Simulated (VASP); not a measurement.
# Electron bands of Hf₂InC

Hf₂InC (space group P6₃/mmc, No. 194), with a = 3.396 Å and c = 15.157 Å. The plot shows bands taken from a PBEsol calculation by VASP (10 × 10 × 2 k-points). Dots are the computed points. Zero is the Fermi level.

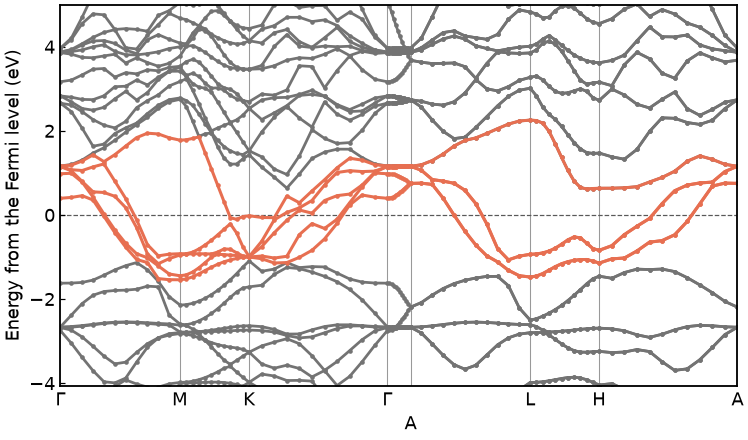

There is no gap: five bands pass through the Fermi level on the path. The lowest of them runs from −1.54 eV at M to 0.75 eV between A and H (about 9 % of the way from A). Another, higher up, runs from −1.48 eV at L to 0.99 eV between Γ and K (about 9 % of the way from Γ). Spin–orbit coupling is left out; with Hf and In in the crystal it would split and shift some of these bands, gaps included. Whether Hf₂InC takes this structure at room conditions isn't tested here.

Cost of the run (VASP, SCF and bands, PBEsol, Hf2InC, 8 atoms, k-mesh 10×10×2, cutoff 520 eV): 2.9 min of wall time on 8 MPI ranks of AMD EPYC 7R43 (Zen 3), shared host.
